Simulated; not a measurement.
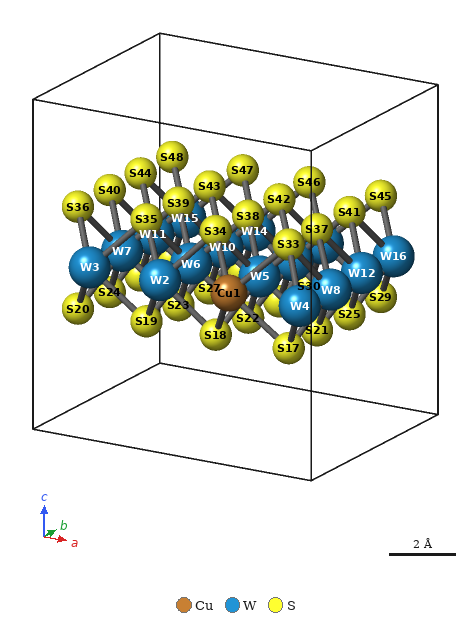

*The starting structure (ball-and-stick view of the cell of the calculation, with the vacuum cut short, seen slightly off an axis; atoms are numbered from 1 in the order of the input). An atom can appear more than once, as a periodic image.*

Near neighbours in the periodic cell (some may lie outside the picture): Cu has 6 S at 2.50 Å; W has 6 S at 2.39 to 2.42 Å; S has 1 Cu at 2.50 Å and 2 W at 2.39 Å; S has 3 W at 2.40 to 2.42 Å.

Geometry relaxation of CuW15S32 (charge +1) (part 1 of 4)

- system: CuW15S32 (defect cell, 48 atoms in the cell, total charge +1)
- method: DFT PBE+D3(BJ), scalar-relativistic, plane waves, PAW, spin-polarised

The structure derives from a Materials Project entry. It belongs to a series of runs on one base structure; here: Cu on a W site (c), charge +1, atoms relaxed at the host's cell, started again with a moment of 2 μB. Figures and captions count atoms from 1; the log counts them from 0 in places.

What the program printed:
```
Engine: dft, x86_64-unknown-linux-gnu
Pseudopotentials: kind: paw
Pseudopotential: Cu, paw, valence charge 19, recommended cutoff 420 eV (normal), Cu.paw
Pseudopotential: W, paw, valence charge 14, recommended cutoff 420 eV (normal), W.paw
Pseudopotential: S, paw, valence charge 6, recommended cutoff 420 eV (normal), S.paw
Functional definition: PBE
  parameter kappa = 0.804
  parameter beta = 0.06672455060314922
  exchange = pbe_x(kappa = kappa, mu = beta*pi^2/3)
  correlation = pbe_c(beta = beta)
Crystal: 48 atoms, lattice volume = 2343.401 Å³
Basis set: ecut = 420 eV, 45813 PW (Γ), exchange–correlation on 180×180×240 points (8 copies of the dense FFT grid, shifted against one another)
Bands: 259, of which v1, the nominal top of the filled ones, is band 210 counted from 1 (209 counted from 0)
Symmetry: 12 space group operations
Space group: P-6m2 (ITA 187), of the structure as read, at distance tolerance 1.3e-4 Å
Magnetic group: BNS 187.209 (UNI 1439), of the structure as read, at distance tolerance 1.3e-4 Å
k-points: 4 of 8
Non-local potential: Cu, projectors of the file, l = 0: 3, l = 1: 2, l = 2: 3, l = 3: 1
Non-local potential: W, projectors of the file, l = 0: 3, l = 1: 2, l = 2: 2, l = 3: 1
Non-local potential: S, projectors of the file, l = 0: 2, l = 1: 2, l = 2: 2
PAW form: soft (Blöchl's): semilocal exchange-correlation on the pseudo side does not see the compensation charge
PAW one-centre angular grid: Cu, 590 points (default); XC on 64 Gauss nodes
PAW one-centre angular grid: W, 590 points (default); XC on 64 Gauss nodes
PAW one-centre angular grid: S, 110 points (default); XC on 64 Gauss nodes
Initial density: superposition of atomic densities (neutral atoms scaled as one to the charged cell's electrons: chi_scale 0, normalization atom)
Starting moments: Σ|m| = 2 μB on 1 of 48 sites
Initial wavefunctions: pseudopotential atomic-orbital guess
Functional: x = pbe(κ = 0.804, μ = 0.2195149727645171), c = pbe(β = 0.06672455060314922)
SCF iter   1: F=—  HF=-191324.083975 eV  |F-HF|=—  |Δ(HF+E_count)|=         —  Δρ=5.20e-2 (↑2.61e-2 ↓5.20e-2)  dr2=1.50e2  dr2_m=4.24e0  M=4.000 μB ∫|m|=4.082 μB  β_m=1.00  ethr=3.10e-3  ⟨swp⟩=8.8  Hψ=10816  notcnv=0  defer=32
preconditioner: auto → Resta (q_TF=auto, 2.049 Å⁻¹)  ε∞=3.4  [insulator: Δε(μ)=0.256 eV  Ē_g=8.411 eV  σ=0.010 eV  W_gap=1.00  n_scr=316 (ndim 8)  ℏωp=13.1 eV  f_vac=0.598  D(μ)=0.00/eV (n_scr^D=0)  ε∞_Penn≈3.4  vacuum switching on, ρ_ref=5.1e-3 e/Å³]
spin=Collinear: Resta preconditioning applied to the charge; magnetization (m = ρ↑ − ρ↓) channel mixes plain (no charge-response kernel on spin).
SCF iter   2: F=—  HF=-191331.074757 eV  |F-HF|=—  |Δ(HF+E_count)|=    6.99e0  Δρ=6.02e-2 (↑1.33e-2 ↓6.02e-2)  dr2=6.29e1  dr2_m=2.43e1  M=0.000 μB ∫|m|=0.260 μB  β_m=0.30  ethr=3.10e-3  ⟨swp⟩=4.1  Hψ=7020  notcnv=0  defer=344
SCF iter   3: F=—  HF=-191316.079954 eV  |F-HF|=—  |Δ(HF+E_count)|=    1.50e1  Δρ=3.65e-2 (↑1.25e-2 ↓3.65e-2)  dr2=2.02e1  dr2_m=1.12e1  M=0.000 μB ∫|m|=0.265 μB  β_m=0.30  ethr=3.10e-3  ⟨swp⟩=3.2  Hψ=5045  notcnv=0  defer=346
SCF iter   4: F=—  HF=-191327.933179 eV  |F-HF|=—  |Δ(HF+E_count)|=    1.19e1  Δρ=7.39e-2 (↑7.38e-2 ↓7.39e-2)  dr2=5.15e2  dr2_m=1.42e-1  M=2.500 μB ∫|m|=2.640 μB  β_m=1.00  ethr=3.10e-3  ⟨swp⟩=5.2  Hψ=5573  notcnv=0  defer=310
SCF iter   5: F=—  HF=-191314.586744 eV  |F-HF|=—  |Δ(HF+E_count)|=    1.33e1  Δρ=2.82e-2 (↑6.07e-3 ↓2.82e-2)  dr2=1.40e1  dr2_m=5.94e0  M=0.000 μB ∫|m|=0.293 μB  β_m=0.30  ethr=3.10e-3  ⟨swp⟩=3.5  Hψ=4594  notcnv=0  defer=336
SCF iter   6: F=—  HF=-191314.041533 eV  |F-HF|=—  |Δ(HF+E_count)|=   5.45e-1  Δρ=2.12e-2 (↑3.05e-3 ↓2.12e-2)  dr2=9.72e0  dr2_m=2.83e0  M=0.000 μB ∫|m|=0.243 μB  β_m=0.30  ethr=3.10e-3  ⟨swp⟩=2.0  Hψ=2410  notcnv=0  defer=318
SCF iter   7: F=—  HF=-191313.509166 eV  |F-HF|=—  |Δ(HF+E_count)|=   5.32e-1  Δρ=1.59e-2 (↑1.76e-3 ↓1.59e-2)  dr2=6.17e0  dr2_m=1.38e0  M=0.000 μB ∫|m|=0.214 μB  β_m=0.30  ethr=2.31e-3  ⟨swp⟩=1.8  Hψ=2246  notcnv=0  defer=322
SCF iter   8: F=—  HF=-191313.002777 eV  |F-HF|=—  |Δ(HF+E_count)|=   5.06e-1  Δρ=1.07e-2 (↑1.44e-3 ↓1.07e-2)  dr2=2.76e0  dr2_m=6.69e-1  M=0.000 μB ∫|m|=0.169 μB  β_m=0.30  ethr=1.47e-3  ⟨swp⟩=2.0  Hψ=2554  notcnv=0  defer=332
Mixer restart at iter 8: flushing history
spin-set hold released at iteration 8 (site moments contracting): the magnetisation degrees of freedom join the quasi-Newton model from the next iteration; the mixer history was flushed
SCF iter   9: F=—  HF=-191312.817082 eV  |F-HF|=—  |Δ(HF+E_count)|=   1.86e-1  Δρ=7.65e-3 (↑7.65e-3 ↓1.65e-3)  dr2=1.21e0  dr2_m=2.29e-1  M=0.003 μB ∫|m|=0.258 μB  β_m=0.27  ethr=6.57e-4  ⟨swp⟩=3.2  Hψ=4066  notcnv=0  defer=332
SCF iter  10: F=—  HF=-191312.707944 eV  |F-HF|=—  |Δ(HF+E_count)|=   1.09e-1  Δρ=5.67e-3 (↑1.45e-3 ↓5.67e-3)  dr2=5.81e-1  dr2_m=2.55e-1  M=0.000 μB ∫|m|=0.136 μB  β_m=0.28  ethr=2.88e-4  ⟨swp⟩=3.0  Hψ=3796  notcnv=0  defer=332
SCF iter  11: F=—  HF=-191312.653556 eV  |F-HF|=—  |Δ(HF+E_count)|=   5.44e-2  Δρ=2.11e-3 (↑2.11e-3 ↓1.69e-3)  dr2=1.29e-2  dr2_m=7.46e-2  M=0.000 μB ∫|m|=0.102 μB  β_m=0.35  ethr=1.38e-4  ⟨swp⟩=2.2  Hψ=2869  notcnv=0  defer=332
SCF iter  12: F=—  HF=-191312.660161 eV  |F-HF|=—  |Δ(HF+E_count)|=   6.60e-3  Δρ=1.66e-3 (↑1.66e-3 ↓3.78e-4)  dr2=7.56e-2  dr2_m=9.13e-3  M=0.000 μB ∫|m|=0.052 μB  β_m=0.52  ethr=3.08e-6  ⟨swp⟩=4.5  Hψ=4578  notcnv=0  defer=332
SCF iter  13: F=—  HF=-191312.656952 eV  |F-HF|=—  |Δ(HF+E_count)|=   3.21e-3  Δρ=4.74e-4 (↑2.77e-4 ↓4.74e-4)  dr2=1.78e-2  dr2_m=2.43e-4  M=0.000 μB ∫|m|=0.012 μB  β_m=0.46  ethr=3.08e-6  ⟨swp⟩=3.5  Hψ=4090  notcnv=0  defer=332
SCF iter  14: F=—  HF=-191312.655899 eV  |F-HF|=—  |Δ(HF+E_count)|=   1.05e-3  Δρ=3.44e-4 (↑2.82e-4 ↓3.44e-4)  dr2=9.43e-3  dr2_m=2.21e-5  M=0.000 μB ∫|m|=0.007 μB  β_m=0.44  ethr=3.08e-6  ⟨swp⟩=2.0  Hψ=2518  notcnv=0  defer=332
SCF iter  15: F=—  HF=-191312.655077 eV  |F-HF|=—  |Δ(HF+E_count)|=   8.21e-4  Δρ=8.79e-5 (↑5.65e-5 ↓8.79e-5)  dr2=4.78e-4  dr2_m=6.39e-6  M=0.000 μB ∫|m|=0.006 μB  β_m=0.61  ethr=2.25e-6  ⟨swp⟩=2.0  Hψ=2322  notcnv=0  defer=332
SCF iter  16: F=—  HF=-191312.655037 eV  |F-HF|=—  |Δ(HF+E_count)|=   4.00e-5  Δρ=2.14e-5 (↑1.28e-5 ↓2.14e-5)  dr2=2.69e-5  dr2_m=9.94e-7  M=0.000 μB ∫|m|=0.004 μB  β_m=0.61  ethr=1.14e-7  ⟨swp⟩=2.5  Hψ=3046  notcnv=0  defer=332
SCF iter  17: F=—  HF=-191312.655039 eV  |F-HF|=—  |Δ(HF+E_count)|=   1.30e-6  Δρ=8.18e-6 (↑5.73e-6 ↓8.18e-6)  dr2=9.41e-6  dr2_m=1.48e-7  M=0.000 μB ∫|m|=0.002 μB  β_m=0.53  ethr=3.72e-9  ⟨swp⟩=23.6  Hψ=25737  notcnv=0
SCF iter  18: F=-191312.655037 eV  HF=-191312.655038 eV  |F-HF|=9.12e-7  |Δ(HF+E_count)|=   8.14e-7  Δρ=3.48e-6 (↑2.15e-6 ↓3.48e-6)  dr2=1.05e-6  dr2_m=5.17e-8  M=0.000 μB ∫|m|=0.001 μB  ethr=2.24e-9  ⟨swp⟩=12.0  Hψ=16623  notcnv=0
WARN: the starting moments were not kept: the SCF closed with an absolute magnetisation of 1.1e-3 μB, where they sum to 2 μB in size (1 site). That is at most 0.1 of that sum. Measured as dr2_m measures the in/out step, that magnetisation stands 2.2e-8 eV from none, at or under the dr2_threshold of 1.6e-5 eV: it is no larger than a step whose dr2_m would equal this threshold. The system may hold no moment; this SCF shows only that its start led to no more than that. To try another start: raise the starting moments (crystal.atoms[].spin, magnetization.per_species, magnetization.initial_magnetization, or on a non-collinear deck that types none of these the spinor_matrix: blocks that start its atoms; where the total moment is fixed, keep their sum and leave initial_magnetization as it is; typed ones take the place of any that the run laid by itself, positive ones on a crystal's lanthanoids without a Hubbard term where scf.initial_density.shell_occupations: [] is typed) or, if the notice of its spin-set hold's release reads "site moments contracting" or "site moments show no strong build", lengthen the hold (scf.mixing.spin_hold: { on: { confirm: 4 } }). Each may lead to a state that holds a moment. A second SCF, from the converged charge density, with the starting moments and any scf.initial_density.shell_occupations laid on it anew, would have followed, and was not run: the deck does not ask for one (magnetization.retry_lost_moments is false, the default). To let it run, set magnetization.retry_lost_moments: true and run the deck again, where that key's refused combinations let it; where memory then withholds it, that run's warning says so.
SCF 1 converged in 18 iterations: F = -191312.655037 eV  dr2 = 1.05e-6
  greatest PAW one-centre occupation: 1.000 electrons in one spin orbital (limit 2), on the Cu atom at site 0 (counted from 0), in its partial waves of l = 0
relax step   1: F+E_penalty+E_count = -191312.65503680 eV  Δ(F+E_penalty+E_count) = +0.000e0 eV  max|allowed force component| = 6.371e-3 eV/Å  Δτ_max = 0.0000 Å  (18 SCF iters, dr2 threshold 1.56e-5 eV, accepted)
Initial density: handed on by an earlier stage of this run
Starting moments: Σ|m| = 2 μB on 1 of 48 sites; this step starts from the density that it was given
Initial wavefunctions: those handed on with the density
iter 1 solved again at ethr=2.53e-10 eV; its pass at ethr=3.10e-3 eV (dr2=1.06e-6 eV) is discarded
SCF iter   1: F=—  HF=-191312.655038 eV  |F-HF|=—  |Δ(HF+E_count)|=         —  Δρ=3.49e-6 (↑2.16e-6 ↓3.49e-6)  dr2=1.05e-6  dr2_m=5.17e-8  M=0.000 μB ∫|m|=0.001 μB  β_m=0.30  ethr=2.53e-10  ⟨swp⟩=1.0  Hψ=4832  notcnv=0
preconditioner: auto → Resta (q_TF=auto, 2.049 Å⁻¹)  ε∞=3.6  [insulator: Δε(μ)=0.171 eV  Ē_g=8.167 eV  σ=0.010 eV  W_gap=1.00  n_scr=316 (ndim 8)  ℏωp=13.1 eV  f_vac=0.610  D(μ)=0.00/eV (n_scr^D=0)  ε∞_Penn≈3.6  vacuum switching on, ρ_ref=4.8e-3 e/Å³]
spin=Collinear: Resta preconditioning applied to the charge; magnetization (m = ρ↑ − ρ↓) channel mixes plain (no charge-response kernel on spin).
SCF iter   2: F=—  HF=-191312.655038 eV  |F-HF|=—  |Δ(HF+E_count)|=  6.69e-10  Δρ=4.05e-6 (↑4.05e-6 ↓3.51e-6)  dr2=8.01e-7  dr2_m=2.95e-8  M=0.000 μB ∫|m|=0.001 μB  β_m=0.25  ethr=2.51e-10  ⟨swp⟩=2.0  Hψ=3404  notcnv=0
SCF iter   3: F=—  HF=-191312.655038 eV  |F-HF|=—  |Δ(HF+E_count)|=   6.80e-8  Δρ=1.48e-6 (↑1.11e-6 ↓1.48e-6)  dr2=1.07e-7  dr2_m=2.45e-8  M=0.000 μB ∫|m|=0.001 μB  β_m=0.34  ethr=1.91e-10  ⟨swp⟩=2.0  Hψ=3404  notcnv=0
iter 4 did not close the SCF: its close was put off for a magnetic moment that had not settled (scf_convergence_deferred on its scf_iter line)
SCF iter   4: F=-191312.655038 eV  HF=-191312.655038 eV  |F-HF|=2.04e-9  |Δ(HF+E_count)|=   3.31e-8  Δρ=9.69e-7 (↑8.12e-7 ↓9.69e-7)  dr2=3.67e-8  dr2_m=7.59e-9  M=0.000 μB ∫|m|=0.001 μB  β_m=0.37  ethr=2.38e-11  ⟨swp⟩=10.0  Hψ=14598  notcnv=0
iter 5 did not close the SCF: its close was put off for a magnetic moment that had not settled (scf_convergence_deferred on its scf_iter line)
SCF iter   5: F=-191312.655038 eV  HF=-191312.655038 eV  |F-HF|=1.02e-9  |Δ(HF+E_count)|=   1.87e-8  Δρ=4.08e-7 (↑3.39e-7 ↓4.08e-7)  dr2=5.97e-9  dr2_m=2.48e-9  M=0.000 μB ∫|m|=0.000 μB  β_m=0.45  ethr=8.75e-12  ⟨swp⟩=7.5  Hψ=13866  notcnv=0
iter 6 did not close the SCF: its close was put off for a magnetic moment that had not settled (scf_convergence_deferred on its scf_iter line)
SCF iter   6: F=-191312.655038 eV  HF=-191312.655038 eV  |F-HF|=8.15e-10  |Δ(HF+E_count)|=   3.06e-9  Δρ=2.47e-7 (↑2.22e-7 ↓2.47e-7)  dr2=1.62e-9  dr2_m=1.06e-9  M=0.000 μB ∫|m|=0.000 μB  β_m=0.58  ethr=1.42e-12  ⟨swp⟩=7.0  Hψ=12415  notcnv=0
SCF iter   7: F=-191312.655038 eV  HF=-191312.655038 eV  |F-HF|=1.34e-9  |Δ(HF+E_count)|=  9.60e-10  Δρ=1.58e-7 (↑1.58e-7 ↓4.47e-8)  dr2=1.24e-9  dr2_m=1.30e-10  M=0.000 μB ∫|m|=0.000 μB  ethr=1.00e-12  ⟨swp⟩=7.2  Hψ=12220  notcnv=0
the starting moments were not kept: the SCF closed with an absolute magnetisation of 4.0e-5 μB, where they sum to 2 μB in size (1 site). That is at most 0.1 of that sum. Measured as dr2_m measures the in/out step, that magnetisation stands 3.1e-11 eV from none, at or under the dr2_threshold of 1.0e-7 eV: it is no larger than a step whose dr2_m would equal this threshold.
SCF 2 converged in 7 iterations: F = -191312.655038 eV  dr2 = 1.24e-9
relax step   2: F+E_penalty+E_count = -191312.65503770 eV  Δ(F+E_penalty+E_count) = -9.006e-7 eV  max|allowed force component| = 6.414e-3 eV/Å  Δτ_max = 0.0000 Å  (7 SCF iters, accepted)
```

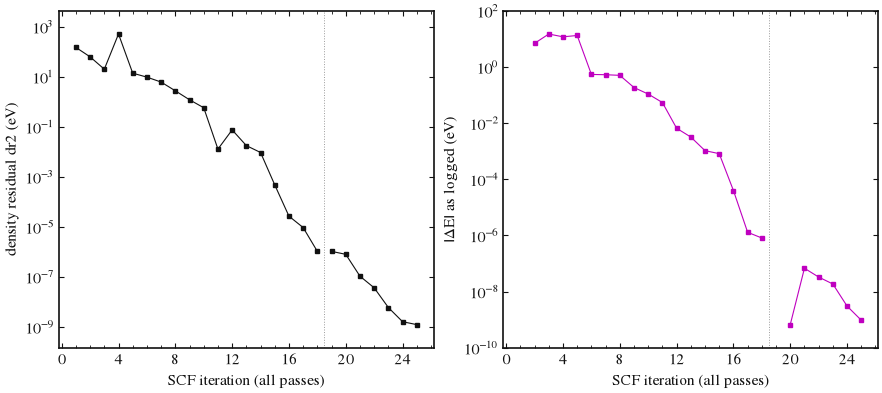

*Convergence of the self-consistent field: density residual dr2 and size of the energy change against the SCF iteration. The dotted lines part the SCF passes of the relaxation: geometry steps, rejected trials and re-solves on a re-selected basis.*

The passes take 18 and 7 iterations.

```
WARN: The output density's exchange-correlation potential varies sharply where the density is thin. Do not read a vacuum level from v_tot or v_xc, or from such a field of the output density. On a cell that repeats whose density bears no net charge and no dipole along the vacuum's axis use v_es (v_loc + v_h of the components); under efield.dipole_correction with no amplitude use v_es + v_field, which holds any external_charges[].barrier, or the levels of the report's work_function block, which leave it out; under a non-zero efield.amplitude the vacuum is tilted and has no level; on a cell that repeats and bears such a dipole with no correction it is tilted too, and efield.dipole_correction with no amplitude gives each side of its ramp a level where efield: is served; in a cell that repeats whose density bears a net charge (total_charge, or a fill off its count) it is curved and has none; of a slab under crystal.periodic whose density bears no net charge use v_es, which has a level on each side, short of where the two are joined; of another it falls or rises all the way out and has none; of a slab beside external_charges read slab_vacuum_level instead, which it has where they leave it neutral. The grid or the basis barely resolves most such structure, and the values can differ between equally converged runs; as a rule a tighter scf.convergence.dr2_threshold does not remove it. Where the density itself ripples (under the LDA too) a higher basis.ecutwfc lessens it. The files hold the spikes' plane waves up to the density's cutoff. Files: v_tot_of_output_density and the like, and their columns of v_z.tsv (output.write_potential); v_xc_of_output_density and the like, and their columns of v_comp_z.tsv (output.write_potential_components). Measured: with its Gaussian average of σ = 0.25 Å subtracted twice, the exchange-correlation potential is over 0.1 eV at 5 of the grid points where the equally averaged density (valence and model cores) is under 1e-3 e/Å³, and 0.163 eV at the most among them, at an averaged density of 4.7e-9 e/Å³. The input density's (outcome.potential() and, of a run that writes arrays, v_tot and v_xc) is over 0.1 eV, so measured, at 62 points of its own thin density, 0.247 eV at the most. See output.write_potential in the manual, Limitations
SCF converged after 7 iterations
Magnetization: 0.0000 μB (210.0000 up, 210.0000 down)
Absolute magnetization: 0.0000 μB (∫|ρ↑−ρ↓|, with the PAW one-centre terms)
Spin contamination: 0.0000 ħ² per cell (⟨S²⟩ above its minimum at these occupations)
Per-site moments (μB) at R_I (Å): [(2.208913765734775e-6, 1.0296916283217794), (-1.654764363551532e-6, 0.9848956029614688), (2.5439640494733365e-7, 0.9909783134406874), (-1.6547643635910704e-6, 0.9848956029614686), (-1.6547643636112751e-6, 0.9848956029614697), (6.564964249891069e-7, 0.9929196929580644), (6.564964249852188e-7, 0.992919692958064), (-1.6547643636244454e-6, 0.9848956029614694), (2.543964048922529e-7, 0.9909783134406874), (6.564964250597002e-7, 0.9929196929580644), (2.543964048717988e-7, 0.9909783134406874), (5.555673966670477e-7, 0.9959142181359225), (-1.6547643635685347e-6, 0.984895602961469), (-1.6547643635931283e-6, 0.9848956029614688), (5.555673967052385e-7, 0.9959142181359236), (5.555673966396682e-7, 0.9959142181359236), (6.636363993271862e-7, 0.9848956029614686), (6.636363993240694e-7, 0.9848956029614688), (8.281925814627432e-8, 0.9909783134406874), (8.281925810910433e-8, 0.9909783134406874), (3.1632406282201655e-7, 0.9969751812447901), (8.281925813458486e-8, 0.9909783134406877), (-1.0970757665862201e-7, 0.992919692958064), (8.281925814008096e-8, 0.9909783134406874), (-1.365504667588273e-7, 0.9947803235865015), (8.281925816252016e-8, 0.9909783134406874), (8.28192581770351e-8, 0.9909783134406877), (-1.3655046676066003e-7, 0.9947803235865005), (3.163240628691041e-7, 0.9969751812447885), (6.636363992459307e-7, 0.9848956029614688), (3.1632406285876476e-7, 0.9969751812447896), (-1.3655046678310577e-7, 0.9947803235865015), (6.636363993750535e-7, 0.9848956029614692), (6.636363993294043e-7, 0.9848956029614694), (8.28192580726358e-8, 0.990978313440688), (8.281925812832487e-8, 0.990978313440688), (3.163240628930892e-7, 0.9969751812447907), (8.281925810282639e-8, 0.9909783134406884), (-1.0970757667950455e-7, 0.9929196929580644), (8.28192580964939e-8, 0.9909783134406882), (-1.3655046677371085e-7, 0.9947803235865018), (8.281925817679172e-8, 0.990978313440688), (8.28192581754522e-8, 0.9909783134406884), (-1.3655046675857868e-7, 0.9947803235865009), (3.1632406290169715e-7, 0.996975181244789), (6.636363993105843e-7, 0.9848956029614694), (3.1632406289681856e-7, 0.9969751812447901), (-1.3655046676001425e-7, 0.9947803235865016)]
Free energy (F): -191312.655038 eV
Harris-Foulkes:  -191312.655038 eV  (|F-HF|=1.34e-9)
Internal energy: -191312.655038 eV  (E = F + TS)
E sigma→0 (E₀):  -191312.655038 eV
Fermi energy:    0.154987 eV
--- Per-component energies (eV) ---
  E_band       = -7995.745743
  E_kinetic    = 10489.339421
  E_local      = -209161.711326  (includes V_loc(G=0)·N_el)
  E_nonlocal   = 1311.084779
  E_hartree    = 99177.296796
  E_xc         = -7202.953127
  E_vxc        = -6498.072186  (∫ρ·V_xc dr)
  E_paw        = -149311.566628  (= ΣΔE_a)
  E_vpaw       = -2490.975072  (= ΣTr[D̂ρ^β])
  E_aug_tail   = -0.000624  (compensation charges beyond the density's cutoff)
  E_ewald      = 63400.616235
  E_disp       = -14.760564  (pairwise vdW)
  E_smearing   = -0.000000  (= −TS)
  E_closure    = 0.000000  (closes the sum)
  E_deformation_potential = 6.386715  (in the stress; not in F)
  Σ components = -191312.655038   (vs F -191312.655038, Δ=0.00e0)
```

Time and hardware: the PBE+D3(BJ) relaxation behind this (48 atoms in its input) needed 3.2 min (wall time) on 4 threads of Intel Xeon 6975P-C (Granite Rapids), with a peak memory of 8.2 GiB. Launch command: `dft run input.yaml --threads 4 --pin off --max-ram 10240MiB --backend cpu --events-out ev --progress --plain --runs-dir out`. The machine was shared with other jobs. The program was a development build.
